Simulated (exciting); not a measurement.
# The O K absorption edge of SrO from the Bethe–Salpeter equation

SrO in the hexagonal space group P6₃/mmc, with a = 3.553 Å and c = 6.217 Å. The absorbing O atom has six Sr at 2.57 Å as nearest neighbours. The O K edge comes from the Bethe–Salpeter equation on LDA bands in exciting, an all-electron program, with 35 empty bands on 5 × 5 × 2 k-points and a Lorentzian half width of 0.45 eV. The legend names which part of the interaction between the excited electron and the core hole is kept.

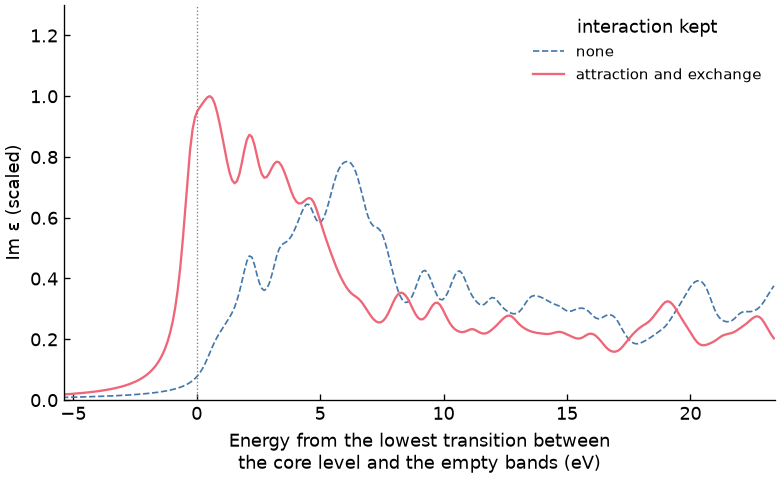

In the range drawn the curve without any interaction is highest at 6.1 eV, the one with the full interaction at 0.5 eV. Of the absorption drawn, the part below 3 eV rises from 11 to 35 %: the attraction between the electron and the hole moves weight down. The first bright line lies 0.3 eV below the plot's zero, too little on such a mesh to tell whether the core hole binds the electron. On 50 k-points such energies aren't converged. With 50 k-points the small features at higher energy aren't all real. This is not the usual form of SrO, which has the space group Fm3̄m.

Values given without a source come from calculations.

Measured cost of this study's runs, whether or not they are used above (exciting, LDA, LAPW, SrO, 4 atoms, k-mesh 5×5×2), on shared hosts:

| run | empty bands | hardware | runs | wall time |
| --- | --- | --- | --- | --- |
| SCF | – | 2 MPI ranks of Arm Neoverse V1 | 2 | 22 s each |
| core-level BSE | 35 | 2 MPI ranks of Arm Neoverse V1 | 1 | 19 min |
| independent-particle core spectrum, from stored matrix elements | 35 | 2 threads of Arm Neoverse V1 | 1 | 1.5 s |

Each time is that of one step. Some steps read the files of earlier runs, which need not all be listed here.
